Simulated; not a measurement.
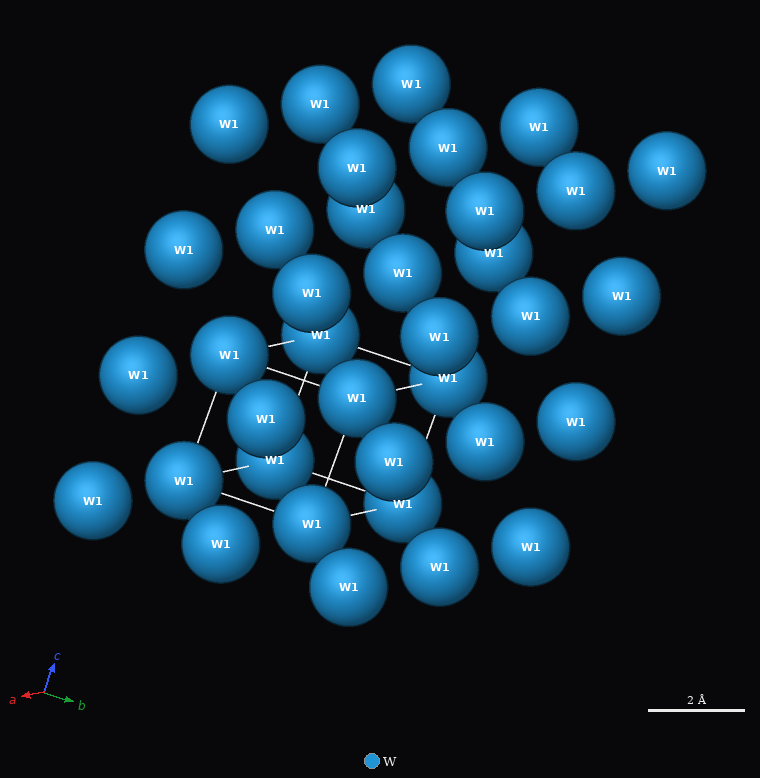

Fig. 1: The structure as given in the input (spheres-only view of the reduced cell, repeated 2 × 2 × 3, seen at an oblique angle; atoms are numbered from 1 in the order of the input). An atom can appear more than once, as a periodic image.

**Geometry relaxation, with input and output: W (part 1 of 2)**

- system: W (I4/mmm, 1 atom in the cell)
- method: DFT PBE, scalar-relativistic, plane waves, PAW, no spin polarisation

The structure derives from an entry of the Crystallography Open Database. It belongs to a series of runs on one base structure; here: film's bulk on the substrate's plane, third vector and atoms relaxed. Figures and captions count atoms from 1; the log counts them from 0 in places.

## Input file
```yaml
crystal:
  lattice:
    - [2.857151384, 0.0, 0.0]
    - [0.0, 2.857151384, 0.0]
    - [1.428575692, 1.428575692, 2.0163356466]
  atoms:
    - { symbol: W, position: [0.0, 0.0, 0.0] }
basis:
  ecutwfc: 420
kpoints:
  mp_grid: { grid: [12, 12, 17] }
hamiltonian:
  xc: pbe
scf:
  occupations: { method: gaussian, width: 0.1 }
output:
  forces: true
  stress: true
  eigenvalues: true
relax:
  adjacent_minimum: "off"
  f_tol: 0.01
  max_steps: 50
  cell: { fix: [a, b, gamma], stress_tol: 0.1 }
```

Hardware: 1 thread of Intel Xeon (Granite Rapids), 192 GiB of memory available, shared host.

Run as:
```bash
dft run input.yaml --threads 1 --pin off --max-ram 2560MiB --backend cpu --events-out ev --progress --plain --runs-dir out
```

## The program's output
```
Warning: crystal.symmetry: narrowed to the stabiliser of the k-point mesh — unitary ops 16 → 4; excluded 12 operations that carry a point of the 12×12×17 mesh (shift [0, 0, 0]) off the mesh (the run samples exactly the mesh kpoints.mp_grid names, as under crystal.symmetry.detect: false, and its converged state has the mesh's symmetry, not the crystal's; ε∞, the Born charges and the force constants of a linear response (`dielectric:` by the response, `phonons.method: dfpt`) are averaged over those of the crystal's operations that the state keeps within a tolerance, where `mesh_tensors`, `unaveraged_element` or `gamma_mean_max_change_ev_ang2` stands beside them; a row that `dielectric.field_direction` solves alone is averaged likewise, with nothing beside; a Γ-centred mesh of equal divisions is mapped onto itself by every operation and keeps the whole group, as does a half-shifted one under kpoints.further_shifts: images)
Engine: dft, x86_64-unknown-linux-gnu
Pseudopotentials: kind: paw
Pseudopotential: W, paw, valence charge 14, recommended cutoff 420 eV (normal), W.paw
Functional definition: PBE
  parameter kappa = 0.804
  parameter beta = 0.06672455060314922
  exchange = pbe_x(kappa = kappa, mu = beta*pi^2/3)
  correlation = pbe_c(beta = beta)
Crystal: 1 atoms, lattice volume = 16.460 Å³
Basis set: ecut = 420 eV, 331 PW (Γ), exchange–correlation on 40×40×40 points (8 copies of the dense FFT grid, shifted against one another)
Bands: 11, of which v1, the nominal top of the filled ones, is band 7 counted from 1 (6 counted from 0)
Symmetry: 4 space group operations
k-points: 667 of 2448
Non-local potential: W, projectors of the file, l = 0: 3, l = 1: 2, l = 2: 2, l = 3: 1
PAW form: soft (Blöchl's): semilocal exchange-correlation on the pseudo side does not see the compensation charge
PAW one-centre angular grid: W, 590 points (default); XC on 64 Gauss nodes
Initial density: superposition of atomic densities (neutral atoms: chi_scale 0, normalization atom), corrected by the library's trained network
Initial wavefunctions: pseudopotential atomic-orbital guess
Functional: x = pbe(κ = 0.804, μ = 0.2195149727645171), c = pbe(β = 0.06672455060314922)
SCF iter   1: F=—  HF=-10384.341457 eV  |F-HF|=—  |Δ(HF+E_count)|=         —  Δρ=2.88e-3  dr2=1.16e-3  ethr=1.77e-3  ⟨swp⟩=5.0  Hψ=39241  notcnv=0
preconditioner: auto → none  [metal: Δε(μ)=0.006 eV  Ē_g=8.487 eV  σ=0.100 eV  W_gap=0.04  n_scr=0 (ndim 8)  ℏωp=22.4 eV  f_vac=0.000  D(μ)=1.55/eV (n_scr^D=14)]
SCF iter   2: F=—  HF=-10384.340878 eV  |F-HF|=—  |Δ(HF+E_count)|=   5.79e-4  Δρ=9.58e-4  dr2=6.37e-5  ethr=8.31e-6  ⟨swp⟩=2.2  Hψ=14551  notcnv=0  defer=1
SCF iter   3: F=—  HF=-10384.340898 eV  |F-HF|=—  |Δ(HF+E_count)|=   2.03e-5  Δρ=3.13e-4  dr2=4.42e-6  ethr=4.55e-7  ⟨swp⟩=2.4  Hψ=10949  notcnv=0  defer=1
iter 4 did not close the SCF: its close was put off for the readings that it lacked (scf_convergence_deferred on its scf_iter line)
SCF iter   4: F=-10384.340902 eV  HF=-10384.340902 eV  |F-HF|=2.10e-8  |Δ(HF+E_count)|=   4.39e-6  Δρ=1.94e-5  dr2=3.00e-8  ethr=3.16e-8  ⟨swp⟩=2.0  Hψ=11321  notcnv=0  defer=1
iter 5 did not close the SCF: its close was put off for the readings that it lacked (scf_convergence_deferred on its scf_iter line)
SCF iter   5: F=-10384.340902 eV  HF=-10384.340902 eV  |F-HF|=3.53e-10  |Δ(HF+E_count)|=   1.30e-8  Δρ=5.04e-6  dr2=9.40e-10  ethr=2.14e-10  ⟨swp⟩=2.3  Hψ=11761  notcnv=0  defer=1
SCF iter   6: F=-10384.340902 eV  HF=-10384.340902 eV  |F-HF|=4.91e-11  |Δ(HF+E_count)|=  4.84e-10  Δρ=7.52e-7  dr2=6.01e-11  ethr=6.72e-12  ⟨swp⟩=1.4  Hψ=21935  notcnv=0
SCF 1 converged in 6 iterations: F = -10384.340902 eV  dr2 = 6.01e-11
  greatest PAW one-centre occupation: 1.000 electrons in one spin orbital (limit 2), on the W atom at site 0 (counted from 0), in its partial waves of l = 0
relax step   1: F+E_penalty+E_count = -10384.34090230 eV  Δ(F+E_penalty+E_count) = +0.000e0 eV  max|allowed force component| = 0.000e0 eV/Å  Δτ_max = 0.0000 Å  P = -0.274 GPa  Ω = 16.460 Å³  fix = [a, b, gamma]  reactions: a -0.140, b -0.140 GPa; gamma -0.372 GPa/rad  (6 SCF iters, dr2 threshold 1.00e-7 eV, accepted)
Crystal: 1 atoms, lattice volume = 16.398 Å³
Initial density: handed on by an earlier stage of this run
Initial wavefunctions: those handed on with the density
iter 1 solved again at ethr=5.82e-7 eV; its pass at ethr=3.10e-3 eV (dr2=8.14e-5 eV) is discarded
SCF iter   1: F=—  HF=-10384.341238 eV  |F-HF|=—  |Δ(HF+E_count)|=         —  Δρ=1.22e-3  dr2=9.37e-5  ethr=5.82e-7  ⟨swp⟩=2.0  Hψ=48837  notcnv=0
preconditioner: auto → none  [metal: Δε(μ)=0.004 eV  Ē_g=8.526 eV  σ=0.100 eV  W_gap=0.02  n_scr=0 (ndim 8)  ℏωp=22.5 eV  f_vac=0.000  D(μ)=1.51/eV (n_scr^D=14)]
SCF iter   2: F=—  HF=-10384.341224 eV  |F-HF|=—  |Δ(HF+E_count)|=   1.40e-5  Δρ=5.53e-4  dr2=1.63e-5  ethr=5.82e-7  ⟨swp⟩=1.0  Hψ=7337  notcnv=0
SCF iter   3: F=—  HF=-10384.341223 eV  |F-HF|=—  |Δ(HF+E_count)|=   9.33e-7  Δρ=6.71e-5  dr2=3.13e-7  ethr=1.17e-7  ⟨swp⟩=1.0  Hψ=7337  notcnv=0
SCF iter   4: F=-10384.341223 eV  HF=-10384.341223 eV  |F-HF|=1.64e-9  |Δ(HF+E_count)|=   5.41e-8  Δρ=4.99e-6  dr2=3.10e-9  ethr=7.14e-10  ⟨swp⟩=4.7  Hψ=23727  notcnv=0
SCF 2 converged in 4 iterations: F = -10384.341223 eV  dr2 = 3.10e-9
relax step   2: F+E_penalty+E_count = -10384.34122268 eV  Δ(F+E_penalty+E_count) = -3.204e-4 eV  max|allowed force component| = 0.000e0 eV/Å  Δτ_max = 0.0000 Å  P = +0.798 GPa  Ω = 16.398 Å³  energy of the carried Pulay correction = +2.479e-5 eV  fix = [a, b, gamma]  reactions: a +1.402, b +1.402 GPa; gamma -0.390 GPa/rad  (4 SCF iters, dr2 threshold 1.00e-7 eV, accepted)
Crystal: 1 atoms, lattice volume = 16.352 Å³
iter 1 solved again at ethr=3.11e-6 eV; its pass at ethr=3.10e-3 eV (dr2=4.36e-4 eV) is discarded
SCF iter   1: F=—  HF=-10384.342854 eV  |F-HF|=—  |Δ(HF+E_count)|=         —  Δρ=2.47e-3  dr2=4.56e-4  ethr=3.11e-6  ⟨swp⟩=1.5  Hψ=49570  notcnv=0
preconditioner: auto → none  [metal: Δε(μ)=0.005 eV  Ē_g=8.551 eV  σ=0.100 eV  W_gap=0.03  n_scr=0 (ndim 8)  ℏωp=22.5 eV  f_vac=0.000  D(μ)=1.36/eV (n_scr^D=14)]
SCF iter   2: F=—  HF=-10384.342764 eV  |F-HF|=—  |Δ(HF+E_count)|=   9.05e-5  Δρ=1.10e-3  dr2=6.37e-5  ethr=3.11e-6  ⟨swp⟩=1.0  Hψ=7341  notcnv=0
SCF iter   3: F=—  HF=-10384.342755 eV  |F-HF|=—  |Δ(HF+E_count)|=   8.40e-6  Δρ=1.85e-4  dr2=1.77e-6  ethr=4.55e-7  ⟨swp⟩=1.0  Hψ=7337  notcnv=0
SCF iter   4: F=-10384.342755 eV  HF=-10384.342755 eV  |F-HF|=1.51e-9  |Δ(HF+E_count)|=   3.18e-8  Δρ=8.81e-6  dr2=6.89e-9  ethr=7.14e-10  ⟨swp⟩=3.8  Hψ=27492  notcnv=0
SCF 3 converged in 4 iterations: F = -10384.342755 eV  dr2 = 6.89e-9
relax step   3: F+E_penalty+E_count = -10384.34275532 eV  Δ(F+E_penalty+E_count) = -1.533e-3 eV  max|allowed force component| = 0.000e0 eV/Å  Δτ_max = 0.0000 Å  P = +1.604 GPa  Ω = 16.352 Å³  energy of the carried Pulay correction = +4.326e-5 eV  fix = [a, b, gamma]  reactions: a +2.479, b +2.479 GPa; gamma -0.475 GPa/rad  (4 SCF iters, dr2 threshold 1.00e-7 eV, accepted)
Crystal: 1 atoms, lattice volume = 16.340 Å³
Basis set: ecut = 420 eV, 327 PW (Γ), exchange–correlation on 40×40×40 points (8 copies of the dense FFT grid, shifted against one another)
iter 1 solved again at ethr=2.82e-5 eV; its pass at ethr=3.10e-3 eV (dr2=3.94e-3 eV) is discarded
SCF iter   1: F=—  HF=-10384.354552 eV  |F-HF|=—  |Δ(HF+E_count)|=         —  Δρ=6.66e-3  dr2=3.93e-3  ethr=2.82e-5  ⟨swp⟩=1.0  Hψ=52896  notcnv=0
preconditioner: auto → none  [metal: Δε(μ)=0.001 eV  Ē_g=8.564 eV  σ=0.100 eV  W_gap=0.01  n_scr=0 (ndim 8)  ℏωp=22.5 eV  f_vac=0.000  D(μ)=1.06/eV (n_scr^D=14)]
SCF iter   2: F=—  HF=-10384.353563 eV  |F-HF|=—  |Δ(HF+E_count)|=   9.88e-4  Δρ=2.82e-3  dr2=4.45e-4  ethr=2.81e-5  ⟨swp⟩=1.0  Hψ=7341  notcnv=0
SCF iter   3: F=—  HF=-10384.353505 eV  |F-HF|=—  |Δ(HF+E_count)|=   5.78e-5  Δρ=5.83e-4  dr2=1.65e-5  ethr=3.18e-6  ⟨swp⟩=1.0  Hψ=7337  notcnv=0
SCF iter   4: F=—  HF=-10384.353504 eV  |F-HF|=—  |Δ(HF+E_count)|=   1.02e-6  Δρ=2.36e-5  dr2=6.46e-8  ethr=7.14e-10  ⟨swp⟩=4.8  Hψ=33663  notcnv=0
SCF iter   5: F=-10384.353504 eV  HF=-10384.353504 eV  |F-HF|=3.91e-10  |Δ(HF+E_count)|=   1.28e-8  Δρ=3.46e-6  dr2=8.69e-10  ethr=4.61e-10  ⟨swp⟩=2.1  Hψ=25331  notcnv=0
SCF 4 converged in 5 iterations: F = -10384.353504 eV  dr2 = 8.69e-10
relax step   4: F+E_penalty+E_count = -10384.35350438 eV  Δ(F+E_penalty+E_count) = -1.075e-2 eV  max|allowed force component| = 0.000e0 eV/Å  Δτ_max = 0.0000 Å  P = +2.045 GPa  Ω = 16.340 Å³  energy of the carried Pulay correction = +4.787e-5 eV  fix = [a, b, gamma]  reactions: a +2.781, b +2.781 GPa; gamma +0.035 GPa/rad  (5 SCF iters, dr2 threshold 1.00e-7 eV, accepted)
Crystal: 1 atoms, lattice volume = 16.362 Å³
Basis set: ecut = 420 eV, 319 PW (Γ), exchange–correlation on 40×40×40 points (8 copies of the dense FFT grid, shifted against one another)
iter 1 solved again at ethr=7.35e-5 eV; its pass at ethr=3.10e-3 eV (dr2=1.03e-2 eV) is discarded
SCF iter   1: F=—  HF=-10384.377392 eV  |F-HF|=—  |Δ(HF+E_count)|=         —  Δρ=9.96e-3  dr2=1.06e-2  ethr=7.35e-5  ⟨swp⟩=1.0  Hψ=52433  notcnv=0
preconditioner: auto → none  [metal: Δε(μ)=0.002 eV  Ē_g=8.581 eV  σ=0.100 eV  W_gap=0.01  n_scr=4 (ndim 8)  ℏωp=22.5 eV  f_vac=0.000  D(μ)=0.89/eV (n_scr^D=14)]
SCF iter   2: F=—  HF=-10384.374343 eV  |F-HF|=—  |Δ(HF+E_count)|=   3.05e-3  Δρ=3.85e-3  dr2=9.56e-4  ethr=7.35e-5  ⟨swp⟩=1.0  Hψ=7345  notcnv=0
SCF iter   3: F=—  HF=-10384.374210 eV  |F-HF|=—  |Δ(HF+E_count)|=   1.33e-4  Δρ=8.85e-4  dr2=3.87e-5  ethr=6.83e-6  ⟨swp⟩=1.0  Hψ=7343  notcnv=0
SCF iter   4: F=—  HF=-10384.374214 eV  |F-HF|=—  |Δ(HF+E_count)|=   3.98e-6  Δρ=4.62e-5  dr2=2.72e-7  ethr=2.76e-7  ⟨swp⟩=1.0  Hψ=7425  notcnv=0
SCF iter   5: F=-10384.374214 eV  HF=-10384.374214 eV  |F-HF|=2.09e-9  |Δ(HF+E_count)|=   3.97e-8  Δρ=1.57e-5  dr2=1.51e-8  ethr=7.14e-10  ⟨swp⟩=6.1  Hψ=36246  notcnv=0
SCF 5 converged in 5 iterations: F = -10384.374214 eV  dr2 = 1.51e-8
relax step   5: F+E_penalty+E_count = -10384.37421426 eV  Δ(F+E_penalty+E_count) = -2.071e-2 eV  max|allowed force component| = 0.000e0 eV/Å  Δτ_max = 0.0000 Å  P = +2.841 GPa  Ω = 16.362 Å³  energy of the carried Pulay correction = +3.880e-5 eV  fix = [a, b, gamma]  reactions: a +3.440, b +3.440 GPa; gamma +1.561 GPa/rad  (5 SCF iters, dr2 threshold 1.00e-7 eV, accepted)
Crystal: 1 atoms, lattice volume = 16.756 Å³
Basis set: ecut = 420 eV, 323 PW (Γ), exchange–correlation on 40×40×40 points (8 copies of the dense FFT grid, shifted against one another)
iter 1 solved again at ethr=6.39e-5 eV; its pass at ethr=3.10e-3 eV (dr2=8.94e-3 eV) is discarded
SCF iter   1: F=—  HF=-10384.370067 eV  |F-HF|=—  |Δ(HF+E_count)|=         —  Δρ=9.25e-3  dr2=9.22e-3  ethr=6.39e-5  ⟨swp⟩=1.0  Hψ=52426  notcnv=0
preconditioner: auto → none  [metal: Δε(μ)=0.005 eV  Ē_g=8.401 eV  σ=0.100 eV  W_gap=0.03  n_scr=4 (ndim 8)  ℏωp=22.2 eV  f_vac=0.000  D(μ)=0.70/eV (n_scr^D=4)]
SCF iter   2: F=—  HF=-10384.367334 eV  |F-HF|=—  |Δ(HF+E_count)|=   2.73e-3  Δρ=3.55e-3  dr2=8.43e-4  ethr=6.39e-5  ⟨swp⟩=1.1  Hψ=7423  notcnv=0
SCF iter   3: F=—  HF=-10384.367250 eV  |F-HF|=—  |Δ(HF+E_count)|=   8.38e-5  Δρ=8.13e-4  dr2=3.47e-5  ethr=6.02e-6  ⟨swp⟩=1.5  Hψ=8545  notcnv=0
SCF iter   4: F=—  HF=-10384.367256 eV  |F-HF|=—  |Δ(HF+E_count)|=   6.41e-6  Δρ=6.38e-5  dr2=5.87e-7  ethr=2.48e-7  ⟨swp⟩=1.3  Hψ=7816  notcnv=0
SCF iter   5: F=-10384.367256 eV  HF=-10384.367256 eV  |F-HF|=2.14e-9  |Δ(HF+E_count)|=   1.92e-7  Δρ=1.34e-5  dr2=7.39e-9  ethr=7.14e-10  ⟨swp⟩=6.1  Hψ=36548  notcnv=0
SCF 6 converged in 5 iterations: F = -10384.367256 eV  dr2 = 7.39e-9
relax step   6: F+E_penalty+E_count = -10384.36725600 eV  Δ(F+E_penalty+E_count) = +6.958e-3 eV  max|allowed force component| = 0.000e0 eV/Å  Δτ_max = 0.0000 Å  P = -2.024 GPa  Ω = 16.756 Å³  energy of the carried Pulay correction = -1.183e-4 eV  fix = [a, b, gamma]  (5 SCF iters, dr2 threshold 1.00e-7 eV, rejected (line search))
Crystal: 1 atoms, lattice volume = 16.682 Å³
iter 1 solved again at ethr=3.02e-5 eV; its pass at ethr=3.10e-3 eV (dr2=4.23e-3 eV) is discarded
```

Cost: the PBE cell relaxation behind this took 37 s of wall time on one thread of Intel Xeon 6975P-C (Granite Rapids). The machine was shared with other jobs. The program was a development build.
